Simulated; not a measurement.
# MnNH (doublet): PBE, r2SCAN, PBE0, B3LYP, wB97M-V over vertical spin and charge gaps, def2-TZVPP

Aim: run MnNH (doublet) with these functionals over vertical spin and charge gaps, and hold them against the top wave-function level at the same points.

Computed with an electronic-structure code, Gaussian basis. Level: def2-TZVPP, all electrons in the functionals.

To be run: PBE, r2SCAN, PBE0, B3LYP, wB97M-V, at charge 0, doublet; charge 0, quartet; charge 1, singlet; charge 1, triplet.

6 further runs of the same task are left out: 1 for a known fault of the program, 5 set aside as unsound or not needed.

### 1 The system

The geometry is a PBE0/def2-TZVP stationary point (not a proven minimum).

3 atoms, charge 0, spin multiplicity 2.

Atoms are counted from 1 here; the program's logs count them from 0.

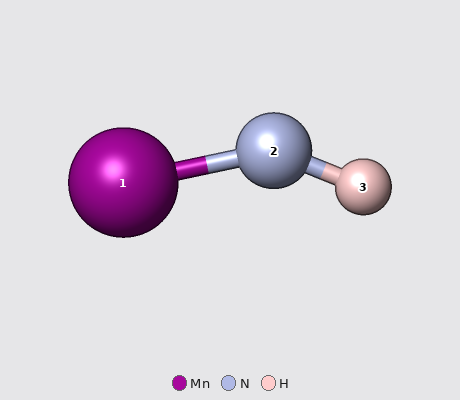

The structure; manganese purple, nitrogen light blue, hydrogen pink; atoms are numbered from 1 in the order of the file.

Coordinates:

```xyz
3

Mn    0.00000   -0.10333   -1.36986
N     0.00000   -0.20530    0.24622
H     0.00000    0.30863    1.12364
```

No dispersion term is added; wB97M-V holds VV10 nonlocal correlation. B3LYP takes the VWN-RPA correlation.

The geometry shown and the zero of energy belong to the point charge 0, doublet. The yardstick, UCCSD(T), and other wave-function levels (R restricted, U unrestricted, valence and pair active spaces) come from earlier runs.

### 2 PBE, charge 0, doublet

File in.yaml:

```yaml
crystal:
  periodic: [false, false, false]
  atoms:
    - {symbol: Mn, position_ang: [0.000000, -0.103333, -1.369860]}
    - {symbol: N, position_ang: [0.000000, -0.205299, 0.246222]}
    - {symbol: H, position_ang: [0.000000, 0.308632, 1.123638]}
basis:
  gaussian: {orbitals: def2-TZVPP}
magnetization: {spin_polarized: true, initial_magnetization: 1}
hamiltonian: {xc: {name: PBE}}
output: {orbitals: {seedname: orbitals}}
```

On the command line:

```bash
$ dft run in.yaml --threads 2 --pin off --events-out ev --progress --plain --max-ram 24576MiB --backend cuda --devices 0, --max-vram 18GiB
```

Standard output, shortened:

```text
Functional definition: PBE
  name "PBE"
  cite "Perdew, Burke & Ernzerhof, Phys. Rev. Lett. 77, 3865 (1996) doi:10.1103/PhysRevLett.77.3865"
  parent pbe
[...]
671 factors; their error is unknown
[...]
mean field -32816.30411137 eV, -1205.9769324029 hartree, gradient 8.6e-6 eV, S^2 1.943259; 26 other end points of the search recorded, 0 dependent functions left out
reference -32816.30414919 eV, -1205.9769337928 hartree; 17, 16 occupied and 92, 93 virtual orbitals, 671 factors
Total energy: -32816.30414919 eV, -1205.9769337928 hartree
```

Run time: 48 s. Hardware: 1 × H100 (card shared with other runs) with 2 threads of AMD EPYC 7R13, shared host; peak host memory 0.8 GiB.

From the report: ⟨S²⟩ of the determinant 1.943 (pure doublet: 0.75). The determinant is far from a pure spin state, so its energy mixes those of several spin states (harmless only where they are near-degenerate, as at dissociation).

### 3 PBE, charge 0, quartet

Changes to in.yaml since step 2:

```diff
@@ -8,3 +8,3 @@
   gaussian: {orbitals: def2-TZVPP}
-magnetization: {spin_polarized: true, initial_magnetization: 1}
+magnetization: {spin_polarized: true, initial_magnetization: 3}
 hamiltonian: {xc: {name: PBE}}
```

The command is unchanged.

Standard output, shortened:

```text
Functional definition: PBE
  name "PBE"
  cite "Perdew, Burke & Ernzerhof, Phys. Rev. Lett. 77, 3865 (1996) doi:10.1103/PhysRevLett.77.3865"
  parent pbe
[...]
671 factors; their error is unknown
[...]
mean field -32816.91745885 eV, -1205.9994725070 hartree, gradient 9.4e-6 eV, S^2 3.978507; 10 other end points of the search recorded, 0 dependent functions left out
reference -32816.91749550 eV, -1205.9994738539 hartree; 18, 15 occupied and 91, 94 virtual orbitals, 671 factors
Total energy: -32816.91749550 eV, -1205.9994738539 hartree
```

Wall time 9.5 s (1 × H100 (card shared with other runs) with 2 threads of AMD EPYC 7R13, shared host); peak host memory 0.78 GiB.

From the report: ⟨S²⟩ of the determinant 3.979 (pure quartet: 3.75).

From charge 0, doublet: -14.1 kcal/mol.

### 4 PBE, charge 1, singlet

Changes to in.yaml since step 3:

```diff
@@ -8,3 +8,4 @@
   gaussian: {orbitals: def2-TZVPP}
-magnetization: {spin_polarized: true, initial_magnetization: 3}
+total_charge: 1
+magnetization: {spin_polarized: true, initial_magnetization: 0}
 hamiltonian: {xc: {name: PBE}}
```

On the command line:

```bash
$ dft run in.yaml --threads 1 --pin off --events-out ev --progress --plain --max-ram 4096MiB --backend cpu
```

Standard output, shortened:

```text
Functional definition: PBE
  name "PBE"
  cite "Perdew, Burke & Ernzerhof, Phys. Rev. Lett. 77, 3865 (1996) doi:10.1103/PhysRevLett.77.3865"
  parent pbe
[...]
671 factors; their error is unknown
[...]
mean field -32808.61904830 eV, -1205.6945115442 hartree, gradient 4.6e-6 eV, S^2 1.504287; 17 other end points of the search recorded, 0 dependent functions left out
reference -32808.61908259 eV, -1205.6945128045 hartree; 16, 16 occupied and 93, 93 virtual orbitals, 671 factors
Total energy: -32808.61908259 eV, -1205.6945128045 hartree
```

Run time: 62 s. Hardware: 1 thread of AMD EPYC 7R13, shared host; peak memory 0.25 GiB.

From the report: ⟨S²⟩ of the determinant 1.504 (pure singlet: 0.00). The determinant is far from a pure spin state, so its energy mixes those of several spin states (harmless only where they are near-degenerate, as at dissociation).

From charge 0, doublet: +177.2 kcal/mol.

### 5 PBE, charge 1, triplet

Changes to in.yaml since step 4:

```diff
@@ -9,3 +9,3 @@
 total_charge: 1
-magnetization: {spin_polarized: true, initial_magnetization: 0}
+magnetization: {spin_polarized: true, initial_magnetization: 2}
 hamiltonian: {xc: {name: PBE}}
```

On the command line:

```bash
$ dft run in.yaml --threads 2 --pin off --events-out ev --progress --plain --max-ram 24576MiB --backend cuda --devices 0, --max-vram 18GiB
```

Standard output, shortened:

```text
Functional definition: PBE
  name "PBE"
  cite "Perdew, Burke & Ernzerhof, Phys. Rev. Lett. 77, 3865 (1996) doi:10.1103/PhysRevLett.77.3865"
  parent pbe
[...]
671 factors; their error is unknown
[...]
mean field -32809.23650365 eV, -1205.7172026097 hartree, gradient 3.6e-6 eV, S^2 2.671060; 20 other end points of the search recorded, 0 dependent functions left out
reference -32809.23653937 eV, -1205.7172039225 hartree; 17, 15 occupied and 92, 94 virtual orbitals, 671 factors
Total energy: -32809.23653937 eV, -1205.7172039225 hartree
```

It took 36 s on 1 × H100 (card shared with other runs) with 2 threads of AMD EPYC 7R13, shared host; peak host memory 0.79 GiB.

From the report: ⟨S²⟩ of the determinant 2.671 (pure triplet: 2.00). The determinant is far from a pure spin state, so its energy mixes those of several spin states (harmless only where they are near-degenerate, as at dissociation).

From charge 0, doublet: +163.0 kcal/mol.

### 6 r2SCAN, charge 0, doublet

Changes to in.yaml since step 5:

```diff
@@ -8,5 +8,3 @@
   gaussian: {orbitals: def2-TZVPP}
-total_charge: 1
-magnetization: {spin_polarized: true, initial_magnetization: 2}
-hamiltonian: {xc: {name: PBE}}
-output: {orbitals: {seedname: orbitals}}
+magnetization: {spin_polarized: true, initial_magnetization: 1}
+hamiltonian: {xc: {name: r2SCAN}}
```

Launched as before.

Standard output, shortened:

```text
Functional definition: r2SCAN
  name "r2SCAN"
  cite "Furness, Kaplan, Ning, Perdew & Sun, J. Phys. Chem. Lett. 11, 8208 (2020) doi:10.1021/acs.jpclett.0c02405"
  cite "Furness, Kaplan, Ning, Perdew & Sun, J. Phys. Chem. Lett. 11, 9248 (2020) doi:10.1021/acs.jpclett.0c03077"
  parent r2scan
[...]
671 factors; their error is unknown
[...]
mean field -32822.57204073 eV, -1206.2072745586 hartree, gradient 2.4e-6 eV, S^2 2.319788; 30 other end points of the search recorded, 0 dependent functions left out
reference -32822.57206109 eV, -1206.2072753065 hartree; 17, 16 occupied and 92, 93 virtual orbitals, 671 factors
Total energy: -32822.57206109 eV, -1206.2072753065 hartree
```

It took 2.1 min on 1 × H100 (card shared with other runs) with 2 threads of AMD EPYC 7R13, shared host; peak host memory 0.81 GiB.

From the report: ⟨S²⟩ of the determinant 2.320 (pure doublet: 0.75). The determinant is far from a pure spin state, so its energy mixes those of several spin states (harmless only where they are near-degenerate, as at dissociation).

### 7 r2SCAN, charge 0, quartet

Changes to in.yaml since step 6:

```diff
@@ -8,3 +8,3 @@
   gaussian: {orbitals: def2-TZVPP}
-magnetization: {spin_polarized: true, initial_magnetization: 1}
+magnetization: {spin_polarized: true, initial_magnetization: 3}
 hamiltonian: {xc: {name: r2SCAN}}
```

Launched as before.

Standard output, shortened:

```text
Functional definition: r2SCAN
  name "r2SCAN"
  cite "Furness, Kaplan, Ning, Perdew & Sun, J. Phys. Chem. Lett. 11, 8208 (2020) doi:10.1021/acs.jpclett.0c02405"
  cite "Furness, Kaplan, Ning, Perdew & Sun, J. Phys. Chem. Lett. 11, 9248 (2020) doi:10.1021/acs.jpclett.0c03077"
  parent r2scan
[...]
671 factors; their error is unknown
[...]
mean field -32823.30526544 eV, -1206.2342200694 hartree, gradient 3.6e-6 eV, S^2 4.440338; 21 other end points of the search recorded, 0 dependent functions left out
reference -32823.30528737 eV, -1206.2342208753 hartree; 18, 15 occupied and 91, 94 virtual orbitals, 671 factors
Total energy: -32823.30528737 eV, -1206.2342208753 hartree
```

It took 16 s on 1 × H100 (card shared with other runs) with 2 threads of AMD EPYC 7R13, shared host; peak host memory 0.8 GiB.

From the report: ⟨S²⟩ of the determinant 4.440 (pure quartet: 3.75). The determinant is far from a pure spin state, so its energy mixes those of several spin states (harmless only where they are near-degenerate, as at dissociation).

From charge 0, doublet: -16.9 kcal/mol.

### 8 r2SCAN, charge 1, singlet

Changes to in.yaml since step 7:

```diff
@@ -8,3 +8,4 @@
   gaussian: {orbitals: def2-TZVPP}
-magnetization: {spin_polarized: true, initial_magnetization: 3}
+total_charge: 1
+magnetization: {spin_polarized: true, initial_magnetization: 0}
 hamiltonian: {xc: {name: r2SCAN}}
```

On the command line:

```bash
$ dft run in.yaml --threads 1 --pin off --events-out ev --progress --plain --max-ram 4096MiB --backend cpu
```

Standard output, shortened:

```text
Functional definition: r2SCAN
  name "r2SCAN"
  cite "Furness, Kaplan, Ning, Perdew & Sun, J. Phys. Chem. Lett. 11, 8208 (2020) doi:10.1021/acs.jpclett.0c02405"
  cite "Furness, Kaplan, Ning, Perdew & Sun, J. Phys. Chem. Lett. 11, 9248 (2020) doi:10.1021/acs.jpclett.0c03077"
  parent r2scan
[...]
671 factors; their error is unknown
[...]
mean field -32814.90318302 eV, -1205.9254492356 hartree, gradient 8.5e-6 eV, S^2 2.026576; 18 other end points of the search recorded, 0 dependent functions left out
reference -32814.90319549 eV, -1205.9254496940 hartree; 16, 16 occupied and 93, 93 virtual orbitals, 671 factors
Total energy: -32814.90319549 eV, -1205.9254496940 hartree
```

Wall time 7.1 min (1 thread of AMD EPYC 7R13, shared host); peak memory 0.29 GiB.

From the report: ⟨S²⟩ of the determinant 2.027 (pure singlet: 0.00). The determinant is far from a pure spin state, so its energy mixes those of several spin states (harmless only where they are near-degenerate, as at dissociation).

From charge 0, doublet: +176.8 kcal/mol.

### 9 r2SCAN, charge 1, triplet

Changes to in.yaml since step 8:

```diff
@@ -9,3 +9,3 @@
 total_charge: 1
-magnetization: {spin_polarized: true, initial_magnetization: 0}
+magnetization: {spin_polarized: true, initial_magnetization: 2}
 hamiltonian: {xc: {name: r2SCAN}}
```

On the command line:

```bash
$ dft run in.yaml --threads 2 --pin off --events-out ev --progress --plain --max-ram 24576MiB --backend cuda --devices 0, --max-vram 18GiB
```

Standard output, shortened:

```text
Functional definition: r2SCAN
  name "r2SCAN"
  cite "Furness, Kaplan, Ning, Perdew & Sun, J. Phys. Chem. Lett. 11, 8208 (2020) doi:10.1021/acs.jpclett.0c02405"
  cite "Furness, Kaplan, Ning, Perdew & Sun, J. Phys. Chem. Lett. 11, 9248 (2020) doi:10.1021/acs.jpclett.0c03077"
  parent r2scan
[...]
671 factors; their error is unknown
[...]
mean field -32815.60143260 eV, -1205.9511094347 hartree, gradient 4.1e-6 eV, S^2 3.036119; 18 other end points of the search recorded, 0 dependent functions left out
reference -32815.60144508 eV, -1205.9511098932 hartree; 17, 15 occupied and 92, 94 virtual orbitals, 671 factors
Total energy: -32815.60144508 eV, -1205.9511098932 hartree
```

Run time: 43 s. Hardware: 1 × H100 (card shared with other runs) with 2 threads of AMD EPYC 7R13, shared host; peak host memory 0.8 GiB.

From the report: ⟨S²⟩ of the determinant 3.036 (pure triplet: 2.00). The determinant is far from a pure spin state, so its energy mixes those of several spin states (harmless only where they are near-degenerate, as at dissociation).

From charge 0, doublet: +160.7 kcal/mol.

### 10 PBE0, charge 0, doublet

Changes to in.yaml since step 9:

```diff
@@ -8,4 +8,4 @@
   gaussian: {orbitals: def2-TZVPP}
-total_charge: 1
-magnetization: {spin_polarized: true, initial_magnetization: 2}
-hamiltonian: {xc: {name: r2SCAN}}
+magnetization: {spin_polarized: true, initial_magnetization: 1}
+hamiltonian: {xc: {name: PBE0}}
+output: {orbitals: {seedname: orbitals}}
```

Launched as before.

Standard output, shortened:

```text
Functional definition: PBE0
  name "PBE0"
  cite "Adamo & Barone, J. Chem. Phys. 110, 6158 (1999) doi:10.1063/1.478522"
  cite "Perdew, Burke & Ernzerhof, Phys. Rev. Lett. 77, 3865 (1996) doi:10.1103/PhysRevLett.77.3865"
  parent pbe
[...]
726 factors; their error is unknown
[...]
mean field -32815.71227570 eV, -1205.9551828431 hartree, gradient 6.6e-6 eV, S^2 2.351635; 16 other end points of the search recorded, 0 dependent functions left out
reference -32815.71230706 eV, -1205.9551839958 hartree; 17, 16 occupied and 92, 93 virtual orbitals, 726 factors
Total energy: -32815.71230706 eV, -1205.9551839958 hartree
```

It took 19 s on 1 × H100 (card shared with other runs) with 2 threads of AMD EPYC 7R13, shared host; peak host memory 0.79 GiB.

From the report: ⟨S²⟩ of the determinant 2.352 (pure doublet: 0.75). The determinant is far from a pure spin state, so its energy mixes those of several spin states (harmless only where they are near-degenerate, as at dissociation).

### 11 PBE0, charge 0, quartet

Changes to in.yaml since step 10:

```diff
@@ -8,3 +8,3 @@
   gaussian: {orbitals: def2-TZVPP}
-magnetization: {spin_polarized: true, initial_magnetization: 1}
+magnetization: {spin_polarized: true, initial_magnetization: 3}
 hamiltonian: {xc: {name: PBE0}}
```

Same command.

Standard output, shortened:

```text
Functional definition: PBE0
  name "PBE0"
  cite "Adamo & Barone, J. Chem. Phys. 110, 6158 (1999) doi:10.1063/1.478522"
  cite "Perdew, Burke & Ernzerhof, Phys. Rev. Lett. 77, 3865 (1996) doi:10.1103/PhysRevLett.77.3865"
  parent pbe
[...]
726 factors; their error is unknown
[...]
mean field -32816.79356082 eV, -1205.9949193386 hartree, gradient 5.9e-6 eV, S^2 4.679080; 13 other end points of the search recorded, 0 dependent functions left out
reference -32816.79359171 eV, -1205.9949204737 hartree; 18, 15 occupied and 91, 94 virtual orbitals, 726 factors
Total energy: -32816.79359171 eV, -1205.9949204737 hartree
```

It took 11 s on 1 × H100 (card shared with other runs) with 2 threads of AMD EPYC 7R13, shared host; peak host memory 0.79 GiB.

From the report: ⟨S²⟩ of the determinant 4.679 (pure quartet: 3.75). The determinant is far from a pure spin state, so its energy mixes those of several spin states (harmless only where they are near-degenerate, as at dissociation).

From charge 0, doublet: -24.9 kcal/mol.

### 12 PBE0, charge 1, singlet

Changes to in.yaml since step 11:

```diff
@@ -8,3 +8,4 @@
   gaussian: {orbitals: def2-TZVPP}
-magnetization: {spin_polarized: true, initial_magnetization: 3}
+total_charge: 1
+magnetization: {spin_polarized: true, initial_magnetization: 0}
 hamiltonian: {xc: {name: PBE0}}
```

On the command line:

```bash
$ dft run in.yaml --threads 1 --pin off --events-out ev --progress --plain --max-ram 4096MiB --backend cpu
```

Standard output, shortened:

```text
Functional definition: PBE0
  name "PBE0"
  cite "Adamo & Barone, J. Chem. Phys. 110, 6158 (1999) doi:10.1063/1.478522"
  cite "Perdew, Burke & Ernzerhof, Phys. Rev. Lett. 77, 3865 (1996) doi:10.1103/PhysRevLett.77.3865"
  parent pbe
[...]
726 factors; their error is unknown
[...]
mean field -32808.16513964 eV, -1205.6778307087 hartree, gradient 1.8e-6 eV, S^2 2.139326; 23 other end points of the search recorded, 0 dependent functions left out
reference -32808.16516424 eV, -1205.6778316129 hartree; 16, 16 occupied and 93, 93 virtual orbitals, 726 factors
Total energy: -32808.16516424 eV, -1205.6778316129 hartree
```

Run time: 1.8 min. Hardware: 1 thread of AMD EPYC 7R13, shared host; peak memory 0.33 GiB.

From the report: ⟨S²⟩ of the determinant 2.139 (pure singlet: 0.00). The determinant is far from a pure spin state, so its energy mixes those of several spin states (harmless only where they are near-degenerate, as at dissociation).

From charge 0, doublet: +174.0 kcal/mol.

### 13 PBE0, charge 1, triplet

Changes to in.yaml since step 12:

```diff
@@ -9,3 +9,3 @@
 total_charge: 1
-magnetization: {spin_polarized: true, initial_magnetization: 0}
+magnetization: {spin_polarized: true, initial_magnetization: 2}
 hamiltonian: {xc: {name: PBE0}}
```

On the command line:

```bash
$ dft run in.yaml --threads 2 --pin off --events-out ev --progress --plain --max-ram 24576MiB --backend cuda --devices 0, --max-vram 18GiB
```

Standard output, shortened:

```text
Functional definition: PBE0
  name "PBE0"
  cite "Adamo & Barone, J. Chem. Phys. 110, 6158 (1999) doi:10.1063/1.478522"
  cite "Perdew, Burke & Ernzerhof, Phys. Rev. Lett. 77, 3865 (1996) doi:10.1103/PhysRevLett.77.3865"
  parent pbe
[...]
726 factors; their error is unknown
[...]
mean field -32809.00548203 eV, -1205.7087127218 hartree, gradient 7.5e-6 eV, S^2 3.187340; 18 other end points of the search recorded, 0 dependent functions left out
reference -32809.00550752 eV, -1205.7087136589 hartree; 17, 15 occupied and 92, 94 virtual orbitals, 726 factors
Total energy: -32809.00550752 eV, -1205.7087136589 hartree
```

It took 76 s on 1 × H100 (card shared with other runs) with 2 threads of AMD EPYC 7R13, shared host; peak host memory 0.79 GiB.

From the report: ⟨S²⟩ of the determinant 3.187 (pure triplet: 2.00). The determinant is far from a pure spin state, so its energy mixes those of several spin states (harmless only where they are near-degenerate, as at dissociation).

From charge 0, doublet: +154.7 kcal/mol.

### 14 B3LYP, charge 0, doublet

Changes to in.yaml since step 13:

```diff
@@ -8,5 +8,3 @@
   gaussian: {orbitals: def2-TZVPP}
-total_charge: 1
-magnetization: {spin_polarized: true, initial_magnetization: 2}
-hamiltonian: {xc: {name: PBE0}}
-output: {orbitals: {seedname: orbitals}}
+magnetization: {spin_polarized: true, initial_magnetization: 1}
+hamiltonian: {xc: {name: B3LYP}}
```

Same command.

Standard output, shortened:

```text
Functional definition: B3LYP
  name "B3LYP"
  cite "Stephens, Devlin, Chabalowski & Frisch, J. Phys. Chem. 98, 11623 (1994) doi:10.1021/j100096a001"
  cite "Becke, Phys. Rev. A 38, 3098 (1988) doi:10.1103/PhysRevA.38.3098"
  cite "Lee, Yang & Parr, Phys. Rev. B 37, 785 (1988) doi:10.1103/PhysRevB.37.785"
  cite "Vosko, Wilk & Nusair, Can. J. Phys. 58, 1200 (1980) doi:10.1139/p80-159"
[...]
723 factors; their error is unknown
[...]
mean field -32824.50905776 eV, -1206.2784586214 hartree, gradient 5.6e-6 eV, S^2 2.210002; 20 other end points of the search recorded, 0 dependent functions left out
reference -32824.50924836 eV, -1206.2784656258 hartree; 17, 16 occupied and 92, 93 virtual orbitals, 723 factors
Total energy: -32824.50924836 eV, -1206.2784656258 hartree
```

It took 23 s on 1 × H100 (card shared with other runs) with 2 threads of AMD EPYC 7R13, shared host; peak host memory 0.79 GiB.

From the report: ⟨S²⟩ of the determinant 2.210 (pure doublet: 0.75). The determinant is far from a pure spin state, so its energy mixes those of several spin states (harmless only where they are near-degenerate, as at dissociation).

### 15 B3LYP, charge 0, quartet

Changes to in.yaml since step 14:

```diff
@@ -8,3 +8,3 @@
   gaussian: {orbitals: def2-TZVPP}
-magnetization: {spin_polarized: true, initial_magnetization: 1}
+magnetization: {spin_polarized: true, initial_magnetization: 3}
 hamiltonian: {xc: {name: B3LYP}}
```

The command is unchanged.

Standard output, shortened:

```text
Functional definition: B3LYP
  name "B3LYP"
  cite "Stephens, Devlin, Chabalowski & Frisch, J. Phys. Chem. 98, 11623 (1994) doi:10.1021/j100096a001"
  cite "Becke, Phys. Rev. A 38, 3098 (1988) doi:10.1103/PhysRevA.38.3098"
  cite "Lee, Yang & Parr, Phys. Rev. B 37, 785 (1988) doi:10.1103/PhysRevB.37.785"
  cite "Vosko, Wilk & Nusair, Can. J. Phys. 58, 1200 (1980) doi:10.1139/p80-159"
[...]
723 factors; their error is unknown
[...]
mean field -32825.41584282 eV, -1206.3117823575 hartree, gradient 7.8e-6 eV, S^2 4.457209; 17 other end points of the search recorded, 0 dependent functions left out
reference -32825.41603136 eV, -1206.3117892863 hartree; 18, 15 occupied and 91, 94 virtual orbitals, 723 factors
Total energy: -32825.41603136 eV, -1206.3117892863 hartree
```

Run time: 12 s. Hardware: 1 × H100 (card shared with other runs) with 2 threads of AMD EPYC 7R13, shared host; peak host memory 0.79 GiB.

From the report: ⟨S²⟩ of the determinant 4.457 (pure quartet: 3.75). The determinant is far from a pure spin state, so its energy mixes those of several spin states (harmless only where they are near-degenerate, as at dissociation).

From charge 0, doublet: -20.9 kcal/mol.

[end of part 1 of 2]
